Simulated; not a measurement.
HfZrS3: single-point calculation

HfZrS3 (Pm-3m, 5 atoms in the cell), computed with DFT PBE, scalar-relativistic, plane waves, PAW, no spin polarisation.

The structure was made by a generator, so it may or may not be a known phase. Figures and captions count atoms from 1; the log counts them from 0 in places.

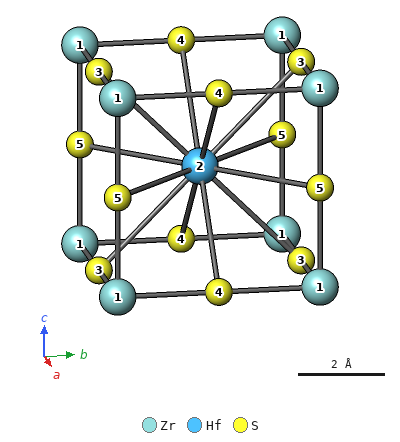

**Figure 1.** The structure (ball-and-stick view of the cell of the calculation, seen slightly off an axis; atoms are numbered from 1 in the order of the input).

## The input
```yaml
crystal:
  lattice:
    - [4.83663476, 0.0, 0.0]
    - [0.0, 4.83663476, 0.0]
    - [0.0, 0.0, 4.83663476]
  atoms:
    - { symbol: Zr, position: [0.0, 0.0, 0.0] }
    - { symbol: Hf, position: [0.5, 0.5, 0.5] }
    - { symbol: S, position: [0.5, 0.0, 0.0] }
    - { symbol: S, position: [0.0, 0.5, 0.0] }
    - { symbol: S, position: [0.0, 0.0, 0.5] }
basis:
  ecutwfc: 420
kpoints:
  mp_grid: { grid: [4, 4, 4] }
hamiltonian:
  xc: pbe
scf:
  occupations: { method: gaussian, width: 0.1 }
  lower_state_search: "off"
output:
  forces: true
  stress: true
  eigenvalues: true
```

Hardware: 1 thread of Arm Neoverse V1, 24 GiB of memory available, shared host.

Launched with:
```bash
dft run input.yaml --threads 1 --pin off --max-ram 2560MiB --backend cpu --events-out ev --progress --plain --runs-dir out
```

## Output
```
Engine: dft, aarch64-unknown-linux-gnu
Pseudopotentials: kind: paw
Pseudopotential: Zr, paw, valence charge 12, recommended cutoff 420 eV (normal), Zr.paw
Pseudopotential: Hf, paw, valence charge 26, recommended cutoff 420 eV (normal), Hf.paw
Pseudopotential: S, paw, valence charge 6, recommended cutoff 420 eV (normal), S.paw
Functional definition: PBE
  parameter kappa = 0.804
  parameter beta = 0.06672455060314922
  exchange = pbe_x(kappa = kappa, mu = beta*pi^2/3)
  correlation = pbe_c(beta = beta)
Crystal: 5 atoms, lattice volume = 113.144 Å³
Basis set: ecut = 420 eV, 2205 PW (Γ), exchange–correlation on 72×72×72 points (8 copies of the dense FFT grid, shifted against one another)
Bands: 34, of which v1, the nominal top of the filled ones, is band 28 counted from 1 (27 counted from 0)
Symmetry: 48 space group operations
Space group: Pm-3m (ITA 221), of the structure as read, at distance tolerance 4.8e-5 Å
k-points: 10 of 64
Non-local potential: Zr, projectors of the file, l = 0: 3, l = 1: 2, l = 2: 2, l = 3: 2
Non-local potential: Hf, projectors of the file, l = 0: 3, l = 1: 2, l = 2: 2, l = 3: 3
Non-local potential: S, projectors of the file, l = 0: 2, l = 1: 2, l = 2: 2
PAW form: soft (Blöchl's): semilocal exchange-correlation on the pseudo side does not see the compensation charge
PAW one-centre angular grid: Zr, 590 points (default); XC on 64 Gauss nodes
PAW one-centre angular grid: Hf, 590 points (default); XC on 64 Gauss nodes
PAW one-centre angular grid: S, 110 points (default); XC on 64 Gauss nodes
Initial density: superposition of atomic densities (neutral atoms: chi_scale 0, normalization atom), corrected by the library's trained network
Initial wavefunctions: pseudopotential atomic-orbital guess
Functional: x = pbe(κ = 0.804, μ = 0.2195149727645171), c = pbe(β = 0.06672455060314922)
SCF iter   1: F=—  HF=-22613.265912 eV  |F-HF|=—  |Δ(HF+E_count)|=         —  Δρ=9.72e-3  dr2=4.43e-1  ethr=1.77e-3  ⟨swp⟩=5.5  Hψ=1149  notcnv=0
preconditioner: auto → Kerker (q_TF=auto, 2.427 Å⁻¹)  [metal: Δε(μ)=0.078 eV  Ē_g=9.864 eV  σ=0.100 eV  W_gap=0.40  n_scr=26 (ndim 8)  ℏωp=22.1 eV  f_vac=0.000  D(μ)=8.97/eV (n_scr^D=92)]
SCF iter   2: F=—  HF=-22613.229232 eV  |F-HF|=—  |Δ(HF+E_count)|=   3.67e-2  Δρ=5.67e-3  dr2=1.63e-1  ethr=7.91e-4  ⟨swp⟩=1.1  Hψ=421  notcnv=0
SCF iter   3: F=—  HF=-22613.207425 eV  |F-HF|=—  |Δ(HF+E_count)|=   2.18e-2  Δρ=1.05e-3  dr2=4.06e-3  ethr=2.92e-4  ⟨swp⟩=2.0  Hψ=388  notcnv=0
SCF iter   4: F=—  HF=-22613.206397 eV  |F-HF|=—  |Δ(HF+E_count)|=   1.03e-3  Δρ=5.43e-4  dr2=4.44e-4  ethr=7.26e-6  ⟨swp⟩=2.1  Hψ=610  notcnv=0
SCF iter   5: F=—  HF=-22613.206372 eV  |F-HF|=—  |Δ(HF+E_count)|=   2.57e-5  Δρ=2.00e-4  dr2=3.83e-5  ethr=7.93e-7  ⟨swp⟩=2.1  Hψ=537  notcnv=0
SCF iter   6: F=—  HF=-22613.206614 eV  |F-HF|=—  |Δ(HF+E_count)|=   2.42e-4  Δρ=4.47e-5  dr2=2.50e-6  ethr=6.83e-8  ⟨swp⟩=2.0  Hψ=546  notcnv=0  defer=3
SCF iter   7: F=—  HF=-22613.206616 eV  |F-HF|=—  |Δ(HF+E_count)|=   1.95e-6  Δρ=1.83e-5  dr2=4.96e-7  ethr=4.47e-9  ⟨swp⟩=2.0  Hψ=615  notcnv=0  defer=3
SCF iter   8: F=-22613.206616 eV  HF=-22613.206616 eV  |F-HF|=1.50e-8  |Δ(HF+E_count)|=   2.56e-7  Δρ=5.40e-6  dr2=5.56e-8  ethr=1.79e-10  ⟨swp⟩=6.2  Hψ=1319  notcnv=0
SCF 1 converged in 8 iterations: F = -22613.206616 eV  dr2 = 5.56e-8
  greatest PAW one-centre occupation: 0.999 electrons in one spin orbital (limit 2), on the Hf atom at site 1 (counted from 0), in its partial waves of l = 3
SCF converged after 8 iterations
Free energy (F): -22613.206616 eV
Harris-Foulkes:  -22613.206616 eV  (|F-HF|=1.50e-8)
Internal energy: -22613.166755 eV  (E = F + TS)
E sigma→0 (E₀):  -22613.186685 eV
Entropy (-TS):   -0.039861 eV (-7.972 meV/atom)
Fermi energy:    10.664130 eV
--- Per-component energies (eV) ---
  E_band       = -353.824267
  E_kinetic    = 1073.417801
  E_local      = -7934.860119  (includes V_loc(G=0)·N_el)
  E_nonlocal   = -1082.596709
  E_hartree    = 3484.870294
  E_xc         = -750.746503
  E_vxc        = -716.419449  (∫ρ·V_xc dr)
  E_paw        = -11678.197072  (= ΣΔE_a)
  E_vpaw       = 1336.911790  (= ΣTr[D̂ρ^β])
  E_aug_tail   = 0.000025  (compensation charges beyond the density's cutoff)
  E_ewald      = -5725.054473
  E_smearing   = -0.039861  (= −TS)
  E_closure    = 0.000000  (closes the sum)
  Σ components = -22613.206616   (vs F -22613.206616, Δ=0.00e0)
--- Forces (eV/Å), atoms counted from 1 ---
  atom   1  Zr    -0.00000000     0.00000000     0.00000000
  atom   2  Hf     0.00000000    -0.00000000     0.00000000
  atom   3  S     -0.00000000    -0.00000000     0.00000000
  atom   4  S      0.00000000     0.00000000     0.00000000
  atom   5  S      0.00000000     0.00000000     0.00000000
  max |Σ_I F_I| component: 1.05e-28 eV/Å
--- Stress (GPa, compression-positive) ---
        1.326109      -0.000000       0.000000
        0.000000       1.326109       0.000000
        0.000000       0.000000       1.326109
  P = ⅓ Tr σ = 1.3261 GPa (13.261 kbar)
--- Band table (eV; the first three rows and the last of 10) ---
  k-point 0: bands = ["-54.1376", "-38.7845", "-22.6311", "-22.6311", "-22.6311", "-16.9840", "-16.9840", "-16.9840", "-4.1332", "-4.1232", "-4.1232", "-4.1232", "-4.1138", "-4.1138", "-4.1138", "-3.6153", "-2.3855", "-2.3855", "6.1018", "6.1018", "6.1018", "8.1679", "8.1679", "8.1679", "9.0751", "9.0751", "9.0751", "9.3538", "9.6880", "9.6880", "9.6880", "10.1616", "10.1616", "11.5559"]
  k-point 1: bands = ["-54.1376", "-38.7842", "-22.6323", "-22.6310", "-22.6310", "-17.0042", "-16.9836", "-16.9836", "-4.1332", "-4.1244", "-4.1231", "-4.1231", "-4.1142", "-4.1137", "-4.1137", "-3.3956", "-2.3639", "-2.2895", "5.5179", "6.1657", "6.1657", "7.2469", "7.3147", "7.3147", "7.5227", "8.8284", "8.8284", "9.9042", "10.5431", "10.7307", "11.0684", "11.0684", "11.0752", "11.2432"]
  k-point 2: bands = ["-54.1376", "-38.7839", "-22.6335", "-22.6309", "-22.6309", "-17.0242", "-16.9831", "-16.9831", "-4.1333", "-4.1255", "-4.1229", "-4.1229", "-4.1146", "-4.1136", "-4.1136", "-3.1701", "-2.3420", "-2.1703", "5.1495", "6.0180", "6.4177", "6.4177", "6.5920", "6.5920", "7.1007", "8.7218", "8.7218", "10.3314", "10.7223", "11.0105", "11.8212", "12.1372", "12.1372", "12.6205"]
  k-point 9: bands = ["-54.1376", "-38.7828", "-22.6330", "-22.6330", "-22.6330", "-17.0218", "-17.0218", "-17.0218", "-4.1336", "-4.1228", "-4.1228", "-4.1228", "-4.1140", "-4.1140", "-4.1140", "-2.0432", "-2.0432", "-2.0432", "4.4115", "4.9338", "4.9338", "4.9338", "5.5091", "5.5091", "9.2322", "9.5591", "9.5591", "9.5591", "10.8825", "10.8825", "10.8825", "11.2463", "11.2463", "13.6023"]
```

## Key numbers

```json
{"quantity": "outcome", "value": "converged"}
{"quantity": "space group (tolerance 0.01 Å)", "value": "Pm-3m (221)"}
{"quantity": "electrons treated", "value": "56"}
{"quantity": "free energy", "value": "−22613.2066 eV"}
{"quantity": "Fermi energy", "value": "10.664 eV"}
{"quantity": "gap on the k-point mesh", "value": "none (metallic)"}
{"quantity": "pressure", "value": "1.33 GPa"}
{"quantity": "largest force (length of the vector)", "value": "under 0.001 eV/Å"}
{"quantity": "wall time", "value": "3.1 s"}
{"quantity": "peak memory", "value": "0.39 GiB"}
```

Spin–orbit coupling is left out, which matters for Hf.
